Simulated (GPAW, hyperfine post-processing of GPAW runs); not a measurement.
# NaCrO2: isotropic lines and sites in a paramagnetic 23Na spectrum

Calculated values: DFT, revPBE+U, plane-wave PAW, GPAW setups, collinear spin, scalar-relativistic (GPAW), contact and point-dipole shifts scaled to 298 K with Θ = 0 K (a pure Curie law); spin-only moments, above the ordering temperature.

```
Cr Na O
1.0
    -2.99080    5.18023    0.00000
    -2.99080    0.00000    0.00000
    -1.49540    0.86337    5.25411
Cr Na O
2 2 4
Direct
  0.00000 0.00000 0.00000
  0.50000 0.00000 0.00000
  0.25000 0.50000 0.50000
  0.75000 0.50000 0.50000
  0.13256 0.26527 0.20431
  0.63256 0.26527 0.20431
  0.36744 0.73473 0.79569
  0.86744 0.73473 0.79569
```

23Na MAS at 4.7 T (53.0 MHz), 20 kHz, 298 K; contact and dipolar shift alone, no orbital or quadrupolar part; lines under 1.5 % of the strongest are left out. Lines of the NMR spectrum (strongest = 100):

| position (ppm) | intensity |
| --- | --- |
| -1267.2 | 4.6 |
| -889.6 | 27 |
| -511.9 | 100 |
| -134.3 | 93 |
| 243.3 | 50 |
| 620.9 | 11 |
| 998.5 | 54 |
| 1376.1 | 34 |
| 1753.8 | 26 |
| 2131.4 | 10 |
| 2509.0 | 3.3 |

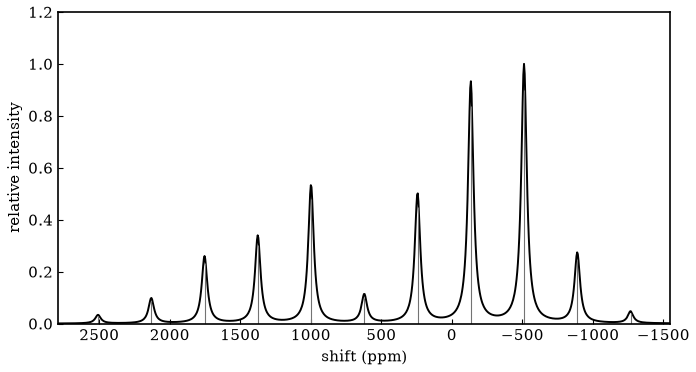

The NMR spectrum, broadened with Lorentzians of width 47 ppm; bars mark the lines.

Q: Find the isotropic shifts among the lines and assign them to the Na sites.

Sidebands are spaced by 378 ppm (the spinning rate over the resonance of 53.0 MHz). An isotropic line need not be the tallest: it is the area-weighted centre of its own family of sidebands, and the one that stays put when the rate is changed. Isotropic shifts: 243 ppm for atom 3 and the 1 atom equivalent to it (12 Cr through links of 92° (12) and 170° (6)), reduced anisotropy 1947 ppm.

The run (GPAW, SCF, revPBE+U, spin-polarised, NaCrO2, 8 atoms, k-mesh 7×7×7, cutoff 500 eV) took 3.5 min on 4 MPI ranks of Arm Neoverse V1, shared host.

[Logs are printed without paths, hosts, clocks, repeated set-up lines and the standing remarks that a program may print on its own settings, such as how far it seeks lower states.]

[Hosts, paths, dates, database ids (printed as entryN), source tags and the programs' standing remarks are cut or masked in the printed files.]
